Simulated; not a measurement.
# NbPO5 (P4/nmm): V_O (site 2), q = +2, part 2 of 2

Wanted: the geometry of V_O (site 2) at charge +2 in NbPO5 (P4/nmm), and the states that it brings. We take a cell of 56 host atoms with 1 O taken out.

Plane-wave PAW DFT, PBEsol; relaxation and single points of a defect supercell at fixed charge in a uniform background.

So far: The structure; Relaxing the atoms, PBEsol.

### 3. Single point on the relaxed structure

Level of this step: plane-wave PAW DFT, PBEsol; single point of a charged defect supercell on the structure relaxed with PBEsol.

This run also reports how far each state near the gap is spread.

The input, qp2.point/input.yaml:

```yaml
crystal:
  checkpoint: "../qp2.relax.run"
  host: checkpoint
total_charge: 2
basis:
  ecutwfc: 420
  xc_grid: 2
hamiltonian:
  xc: pbesol
kpoints:
  mp_grid: { grid: [1, 1, 1], shift: [0.25, 0.25, 0.25] }
scf:
  occupations: { method: fixed }
  max_iter: 80
output:
  forces: true
  eigenvalues: true
  charged_corrections:
    epsilon: [4.22, 4.22, 4.06]
    static_epsilon: [14.19, 14.19, 7.81]
    defect_position: [0.25, 0.25, 0.599823]
  eigenstates: { localisation: true }
  populations: true
  band_densities: [{ bands: [v1, v1] }, { bands: [c1, c1] }]
  write_density: true
  write_potential: true
  volumetric_format: npy
  elf: true
checkpoint:
  read: "../qp2.relax.run"
  write: "../qp2.point.run"
  compress: false
  write_wavefunctions: false
  write_every: 100000
```

On the command line:

```sh
dft run input.yaml --threads 2 --pin off --max-ram 3768MiB --backend cpu --events-out ev --progress --plain --runs-dir out
```

Numbers of over 12 decimals in the logs are rounded to 6 here.

What it wrote:

```text
[...]
crystal.checkpoint: the structure is that of <dir>, a `relax` run, at its step 10: its result, under pbesol at a charge of 2 e; 55 atoms read, 0 with a starting moment; crystal.structure_sha256 for this input is
[...]
Crystal: 55 atoms, lattice volume = 677.447 Å³
Basis set: ecut = 420 eV, 13311 PW (Γ), exchange–correlation on 128×128×120 points (8 copies of the dense FFT grid, shifted against one another)
Bands: 243, of which v1, the nominal top of the filled ones, is band 188 counted from 1 (187 counted from 0)
Symmetry: 1 space group operations
[...]
k-points: 1
[...]
Stability of the state it starts from, as read at its close in the unpolarized treatment: not read negative (Ritz values of 1 − χ₀K, real part plus size of imaginary part, from 1.0 to 1.2, by its mixing steps under no symmetry)
[...]
SCF iter   1: F=—  HF=-63809.642000 eV  |F-HF|=—  |Δ(HF+E_count)|=         —  Δρ=3.44e-6  dr2=7.58e-8  ethr=6.37e-11  ⟨swp⟩=3.0  Hψ=589  notcnv=0
[...]
SCF iter   2: F=-63809.642000 eV  HF=-63809.642000 eV  |F-HF|=1.33e-9  |Δ(HF+E_count)|=   1.06e-8  Δρ=2.00e-6  dr2=2.78e-8  ethr=2.02e-11  ⟨swp⟩=9.0  Hψ=1391  notcnv=0
SCF 1 converged in 2 iterations: F = -63809.642000 eV  dr2 = 2.78e-8
[...]
SCF converged after 2 iterations
Free energy (F): -63809.642000 eV
[...]
Internal energy: -63809.642000 eV  (E = F + TS)
E sigma→0 (E₀):  -63809.642000 eV
Fermi energy:    5.484338 eV
[...]
--- Forces (eV/Å), atoms counted from 1 ---
  atom   1  Nb     0.00008023    -0.00023623     0.01224579
  atom   2  Nb     0.00297563    -0.00102759     0.00204076
  atom   3  Nb    -0.00336257    -0.00024790    -0.00763347
  [... 5 atoms left out ...]
  atom   9  O     -0.00059484     0.00237937     0.00244296
  [... 1 atom left out ...]
  atom  11  O      0.00103969    -0.00353296     0.00244095
  [... 5 atoms left out ...]
  atom  17  O      0.00388428    -0.00065128     0.00144087
  [... 1 atom left out ...]
  atom  19  O      0.00037649    -0.00044047     0.00202986
  [... 11 atoms left out ...]
  atom  31  Nb    -0.00375773    -0.00179274     0.00691174
  [... 5 atoms left out ...]
  atom  37  O      0.00082253    -0.00058302    -0.00407648
  [... 1 atom left out ...]
  atom  39  O     -0.00101295     0.00273190    -0.00589450
  [... 4 atoms left out ...]
  atom  44  O     -0.00040071    -0.00044883     0.00231086
  [... 1 atom left out ...]
  atom  46  O      0.00051626     0.00132412     0.00116878
  [... 9 atoms left out ...]
  max |Σ_I F_I| component: 2.51e-5 eV/Å
[...]
F Makov-Payne    = n/a  (the rows are of the electrons' constant alone; dft place-levels tells what screens the charge)
[...]
--- Band table (eV) ---
[...]
--- Löwdin populations: 55 sites ---
  site symbol       q [e]
     0     Nb     11.4085
     1     Nb     11.4086
     2     Nb     11.3359
  [... 5 atoms left out ...]
     8      O      6.6388
  [... 1 atom left out ...]
    10      O      6.6387
  [... 5 atoms left out ...]
    16      O      6.6422
  [... 1 atom left out ...]
    18      O      6.6423
  [... 11 atoms left out ...]
    30     Nb     11.3528
  [... 5 atoms left out ...]
    36      O      6.6313
  [... 1 atom left out ...]
    38      O      6.6307
  [... 4 atoms left out ...]
    43      O      6.6327
  [... 1 atom left out ...]
    45      O      6.6327
  [... 9 atoms left out ...]
  spilling = 0.010794 (of n_electrons = 376.000000)
--- Band densities, each state counted as filled ---
  window                                       electrons  max residual (eV)  cut levels
  bands: [v1, v1]                               2.000000             1.7e-9           0
  bands: [c1, c1]                               2.000000             2.4e-5           0
```

It took 16 s on 2 threads of Arm Neoverse V2, shared host; peak memory 1.1 GiB.

From eigenstates.tsv, first k-point; energies on the run's zero. The participation number counts the atoms that a state is spread over, of 55; bands count from 0.

```csv
spin,band,energy (eV),occupation,participation,largest share on,share
both,182,5.178,2.00,28.1,O41,0.07
both,183,5.222,2.00,28.4,O14,0.07
both,184,5.258,2.00,23.4,O50,0.06
both,185,5.346,2.00,28.2,O20,0.05
both,186,5.371,2.00,29.0,O47,0.05
both,187,5.484,2.00,21.5,O43,0.07
both,188,7.868,0.00,4.3,Nb3,0.42
both,189,7.875,0.00,4.1,Nb3,0.44
both,190,8.637,0.00,5.4,Nb3,0.31
both,191,8.730,0.00,6.4,Nb31,0.32
both,192,8.817,0.00,5.9,Nb3,0.34
```

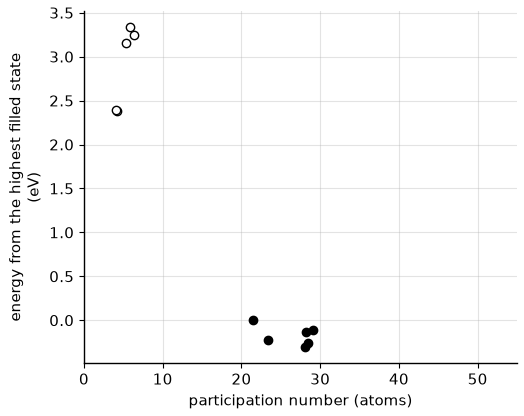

States next to the filling edge at the first k-point: energy against spread. Filled marks are occupied, open marks empty.

Under PBEsol at one point at (¼, ¼, ¼), the highest filled state is spread over 21 of 55 atoms, and the lowest empty one, 2.38 eV above it, is spread over 4 of 55 atoms.

Valence electrons by atom (Löwdin), nearest atoms first, with the excess over far atoms of the same element, which can also hold differences between inequivalent host sites (the log counts sites from 0):

```csv
atom,distance from the centre (Å),electrons,excess
Nb3,2.18,11.336,-0.069
Nb31,2.30,11.353,-0.052
O46,2.68,6.633,0.013
O44,2.68,6.633,0.013
O37,2.74,6.631,0.012
O39,2.75,6.631,0.011
O19,2.78,6.642,0.023
O17,2.79,6.642,0.023
```

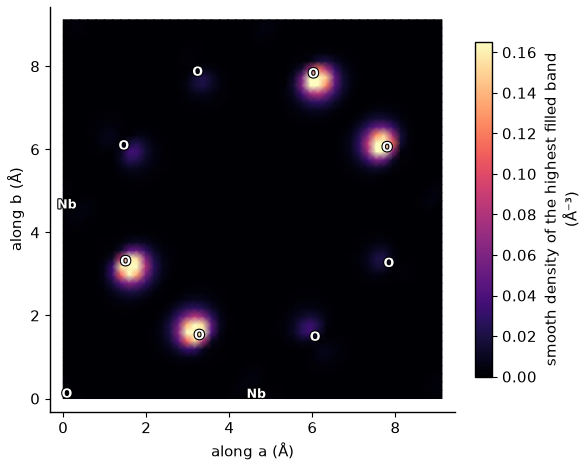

Smooth density of the highest filled band in the ab plane at fractional z = 0.606, through the centre, with atoms of Nb and O within 0.45 Å of it.

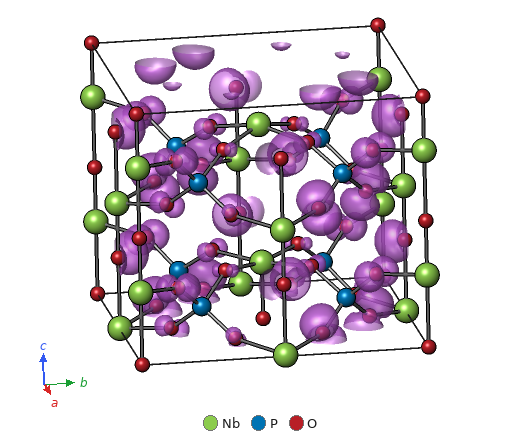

Surface of smooth density of the highest filled band = 0.013 Å⁻³, which holds about 70 % of the integral of its size.

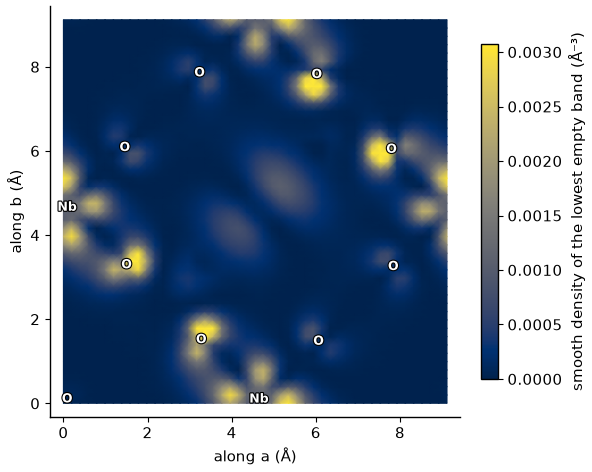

Smooth density of the lowest empty band in the ab plane at fractional z = 0.606, through the centre, with atoms of Nb and O within 0.45 Å of it.

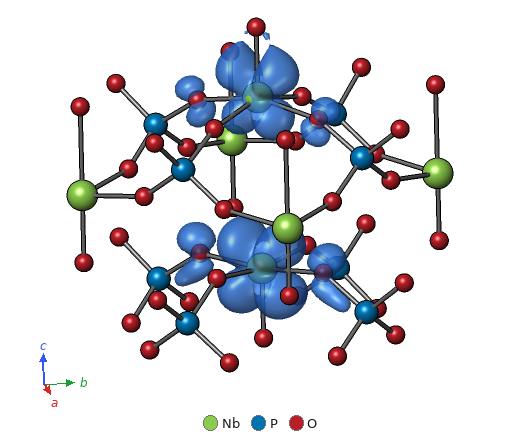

Surface of smooth density of the lowest empty band = 0.04 Å⁻³, which holds about 70 % of the integral of its size. Atoms within 5.5 Å of the centre are drawn.

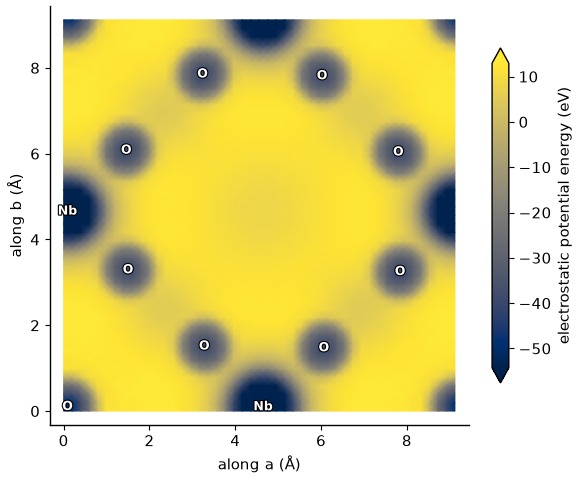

Electrostatic potential energy in the ab plane at fractional z = 0.606, through the centre, with atoms of Nb and O within 0.45 Å of it. With pseudopotentials it is smooth inside the atoms' cores, unlike the true potential.

### 4. A variation

The first relaxation is repeated from undisplaced atoms, with a change in its input.

The input, qp2.try0/input.yaml:

```yaml
crystal:
  lattice:
    - [6.44834436, 6.44834436, 0.0]
    - [-6.44834436, 6.44834436, 0.0]
    - [0.0, 0.0, 4.07303905]
  atoms:
    - { symbol: Nb, position: [0.25, 0.75, 0.22141392] }
    - { symbol: Nb, position: [0.75, 0.25, 0.22141392] }
    - { symbol: Nb, position: [0.25, 0.25, 0.77858608] }
    - { symbol: Nb, position: [0.75, 0.75, 0.77858608] }
    - { symbol: P, position: [0.0, 0.0, 0.5] }
    - { symbol: P, position: [0.5, 0.5, 0.5] }
    - { symbol: P, position: [0.0, 0.5, 0.5] }
    - { symbol: P, position: [0.5, 0.0, 0.5] }
    - { symbol: O, position: [0.40245816, 0.40245816, 0.71630465] }
    - { symbol: O, position: [0.90245816, 0.90245816, 0.71630465] }
    - { symbol: O, position: [0.09754184, 0.09754184, 0.71630465] }
    - { symbol: O, position: [0.59754184, 0.59754184, 0.71630465] }
    - { symbol: O, position: [0.25, 0.25, 0.2128988] }
    - { symbol: O, position: [0.75, 0.75, 0.2128988] }
    - { symbol: O, position: [0.25, 0.75, 0.7871012] }
    - { symbol: O, position: [0.75, 0.25, 0.7871012] }
    - { symbol: O, position: [0.09754184, 0.40245816, 0.71630465] }
    - { symbol: O, position: [0.59754184, 0.90245816, 0.71630465] }
    - { symbol: O, position: [0.40245816, 0.09754184, 0.71630465] }
    - { symbol: O, position: [0.90245816, 0.59754184, 0.71630465] }
    - { symbol: O, position: [0.09754184, 0.90245816, 0.28369535] }
    - { symbol: O, position: [0.59754184, 0.40245816, 0.28369535] }
    - { symbol: O, position: [0.40245816, 0.90245816, 0.28369535] }
    - { symbol: O, position: [0.90245816, 0.40245816, 0.28369535] }
    - { symbol: O, position: [0.09754184, 0.59754184, 0.28369535] }
    - { symbol: O, position: [0.59754184, 0.09754184, 0.28369535] }
    - { symbol: O, position: [0.40245816, 0.59754184, 0.28369535] }
    - { symbol: O, position: [0.90245816, 0.09754184, 0.28369535] }
  supercell: [1, 1, 2]
  defects: [{ vacancy: 40 }]
total_charge: 2
basis:
  ecutwfc: 420
  xc_grid: 2
hamiltonian:
  xc: pbesol
kpoints:
  mp_grid: { grid: [1, 1, 1], shift: [0.25, 0.25, 0.25] }
scf:
  occupations: { method: fermi_dirac, width: 0.01 }
  max_iter: 80
output:
  forces: true
  charged_corrections:
    epsilon: [4.22, 4.22, 4.06]
    static_epsilon: [14.19, 14.19, 7.81]
    defect_position: [0.25, 0.25, 0.599823]
relax:
  f_tol: 0.02
  max_steps: 40
  escape_saddle: false
```

What it wrote:

```text
[...]
Crystal: 55 atoms, lattice volume = 677.447 Å³
Basis set: ecut = 420 eV, 13311 PW (Γ), exchange–correlation on 128×128×120 points (8 copies of the dense FFT grid, shifted against one another)
Bands: 243, of which v1, the nominal top of the filled ones, is band 188 counted from 1 (187 counted from 0)
Symmetry: 2 space group operations
k-points: 1
[...]
SCF iter   1: F=—  HF=-63808.571545 eV  |F-HF|=—  |Δ(HF+E_count)|=         —  Δρ=1.38e-2  dr2=4.60e0  ethr=1.77e-3  ⟨swp⟩=6.0  Hψ=1094  notcnv=0  defer=28
[...]
SCF iter  11: F=-63807.415658 eV  HF=-63807.415657 eV  |F-HF|=6.42e-7  |Δ(HF+E_count)|=   5.00e-6  Δρ=1.13e-5  dr2=1.17e-6  ethr=2.66e-9  ⟨swp⟩=4.0  Hψ=740  notcnv=0
SCF 1 converged in 11 iterations: F = -63807.415658 eV  dr2 = 1.17e-6
[...]
relax step   1: F+E_penalty+E_count = -63807.41565771 eV  Δ(F+E_penalty+E_count) = +0.000e0 eV  max|allowed force component| = 5.247e0 eV/Å  Δτ_max = 0.0000 Å  (11 SCF iters, dr2 threshold 1.00e-5 eV, accepted)
[...]
relax step   2: F+E_penalty+E_count = -63808.98721968 eV  Δ(F+E_penalty+E_count) = -1.572e0 eV  max|allowed force component| = 2.465e0 eV/Å  Δτ_max = 0.1951 Å  (8 SCF iters, dr2 threshold 1.00e-4 eV, accepted)
[...]
relax step   5: F+E_penalty+E_count = -63809.52272951 eV  Δ(F+E_penalty+E_count) = +6.799e-2 eV  max|allowed force component| = 5.257e-1 eV/Å  Δτ_max = 0.1456 Å  (8 SCF iters, dr2 threshold 2.60e-5 eV, rejected (line search))
[...]
relax step  10: F+E_penalty+E_count = -63809.64181999 eV  Δ(F+E_penalty+E_count) = -2.254e-4 eV  max|allowed force component| = 2.193e-2 eV/Å  Δτ_max = 0.0072 Å  (7 SCF iters, accepted)
[...]
relax step  11: F+E_penalty+E_count = -63809.64198793 eV  Δ(F+E_penalty+E_count) = -1.679e-4 eV  max|allowed force component| = 1.667e-2 eV/Å  Δτ_max = 0.0093 Å  (7 SCF iters, accepted)
NSCF: frozen V_eff on 1 k-points
[...]
SCF converged after 7 iterations
Free energy (F): -63809.641988 eV
[...]
Internal energy: -63809.641988 eV  (E = F + TS)
E sigma→0 (E₀):  -63809.641988 eV
Fermi energy:    6.674168 eV
[...]
--- Forces (eV/Å), atoms counted from 1 ---
  atom   1  Nb    -0.00075636    -0.00099178     0.00003646
  atom   2  Nb     0.00075636    -0.00099178     0.00003646
  atom   3  Nb     0.00000000     0.00184812    -0.00151716
  [... 5 atoms left out ...]
  atom   9  O      0.00000000    -0.00034766     0.00471061
  [... 1 atom left out ...]
  atom  11  O      0.00000000     0.00274933     0.00131516
  [... 5 atoms left out ...]
  atom  17  O      0.00200601     0.00103944     0.00032663
  [... 1 atom left out ...]
  atom  19  O     -0.00200601     0.00103944     0.00032663
  [... 11 atoms left out ...]
  atom  31  Nb     0.00000000    -0.00057373     0.00006478
  [... 5 atoms left out ...]
  atom  37  O      0.00000000     0.00124163    -0.01049976
  [... 1 atom left out ...]
  atom  39  O      0.00000000    -0.00215159    -0.00388200
  [... 4 atoms left out ...]
  atom  44  O      0.00276290     0.00177530     0.00458953
  [... 1 atom left out ...]
  atom  46  O     -0.00276290     0.00177530     0.00458953
  [... 9 atoms left out ...]
  max |Σ_I F_I| component: 5.51e-5 eV/Å
[...]
--- Band table (eV) ---
[...]
--- Relaxed structure (11 steps of the walk, 10 accepted, 0 SCFs on fresh bases) ---
  F+E_penalty+E_count = -63809.64198793 eV   max|allowed force component| = 1.667e-2 eV/Å
  atoms:
    - { symbol: Nb, position: [0.250131, 0.750111, 0.112309] }
    - { symbol: Nb, position: [0.750111, 0.250131, 0.112309] }
    - { symbol: Nb, position: [0.249952, 0.249952, 0.339951] }
    [... 5 atoms left out ...]
    - { symbol: O, position: [0.399934, 0.399934, 0.357073] }
    [... 1 atom left out ...]
    - { symbol: O, position: [0.099985, 0.099985, 0.357047] }
    [... 5 atoms left out ...]
    - { symbol: O, position: [0.100052, 0.400044, 0.361253] }
    [... 1 atom left out ...]
    - { symbol: O, position: [0.400044, 0.100052, 0.361253] }
    [... 11 atoms left out ...]
    - { symbol: Nb, position: [0.249863, 0.249863, 0.889949] }
    [... 5 atoms left out ...]
    - { symbol: O, position: [0.397067, 0.397067, 0.849801] }
    [... 1 atom left out ...]
    - { symbol: O, position: [0.102649, 0.102649, 0.850296] }
    [... 4 atoms left out ...]
    - { symbol: O, position: [0.103793, 0.395990, 0.841130] }
    [... 1 atom left out ...]
    - { symbol: O, position: [0.395990, 0.103793, 0.841130] }
    [... 9 atoms left out ...]
```

The job ended after 2.6 min (2 threads; peak memory 1.1 GiB).

The change under test: symmetric start. Keys that steer the run, such as step limits, occupations and the start, can differ too, as the input shows.

Step by step:

```csv
step,energy less that of the first step (eV),largest force component (eV/Å)
1,0.0000,5.2470
2,-1.5716,2.4651
3,-1.9970,2.2039
4,-2.1751,0.5962
5,-2.1071,0.5257
6,-2.2231,0.1023
7,-2.2233,0.1178
8,-2.2244,0.0589
9,-2.2259,0.0346
10,-2.2262,0.0219
11,-2.2263,0.0167
```

Relaxation step 5 was tried and not accepted.

Forces are held to the 2 operations that the run works with; a distortion that breaks them can't arise in this run.

The atoms that moved most (Å):

```csv
atom,dx,dy,dz,length
Nb3,0.000,-0.001,-0.402,0.402
O46,-0.082,-0.001,-0.139,0.161
O44,0.082,-0.001,-0.139,0.161
O37,0.000,-0.070,-0.068,0.097
O39,0.000,0.066,-0.064,0.092
O12,0.000,-0.009,0.077,0.077
O13,0.000,-0.001,0.077,0.077
O10,0.000,0.008,0.074,0.074
```

With the change (symmetric start) the relaxation ends 0.000 eV above the first, level with it.

From the caveats of place-levels on the PBEsol run of this state at one point at (¼, ¼, ¼), each cut to its opening words:

- charge +2: how wide its charge is, is not read beside other atoms or cores, and a band state would take no correction
- charge +2: its alignment with the host at atomic sites is doubtful: the mean over the far sites moves by -0.0737 eV from their farther parts to their nearer, more than [...]
- charge +2: the far atoms show a dipole or second moment of the defect's charge, for which the correction takes or leaves out 0.389 eV: further moments aren't read, and [...]
- charge +2: its displacements don't fall off away from the defect: farther atoms stand 0.025 Å off the host's places

The relaxation ends 40 meV an atom lower, with a largest force component of 0.017 eV/Å.

### 5. Results

```
charge                                                                 : +2
total moment                                                           : none, the run has no spin polarisation
energy gained in the first finished relaxation of this state as set up : 2.66 eV, from the randomly displaced start
largest displacement from the ideal sites                              : 0.40 Å
atoms nearest to the centre                                            : Nb 2.18, Nb 2.30, O 2.68, O 2.68, O 2.74, O 2.75, O 2.78, O 2.79 Å
correction by place-levels, image charge and alignment (PBEsol)        : 0.81 eV
highest filled state at the first k-point                              : spread over 21 of 55 atoms
lowest empty state at the first k-point                                : 2.38 eV above it, spread over 4 of 55 atoms
```

At charge +2 the cell relaxes by 2.66 eV from its start (a figure that depends in part on that start) in its first finished relaxation; after the last one (PBEsol) atoms stand up to 0.40 Å from the ideal sites; at the first k-point the highest filled state is spread over 21 of 55 atoms and the lowest empty one lies 2.38 eV above it. place-levels (PBEsol) holds charge +2 at 0 μB, and puts (+2/+1) at 1.79 eV above the valence top, with a gap of 3.28 eV. The energy fell by 2.659 eV from the randomly displaced start; against the sites as typed, Nb3 ends farthest off, by 0.40 Å, once the mean shift is taken out. With the change (symmetric start) the relaxation ends 0.000 eV above the first, level with it. What this leaves open: one k-point off the zone centre stands for the whole zone; the images are only 8.1 Å apart; PBEsol makes the gap too small and tends to spread out bound carriers.

[Logs are printed without paths, hosts, clocks, repeated set-up lines and the standing remarks that a program may print on its own settings, such as how far it seeks lower states.]

[Hosts, paths, dates, database ids (printed as entryN), source tags and the programs' standing remarks are cut or masked in the printed files.]

[A defect's name tells the site on which it was built; relaxed atoms can leave that site.]

[For some hosts the program warned that the k-mesh of the response run may be too coarse for force constants and the static dielectric constant; such warnings are not shown here.]
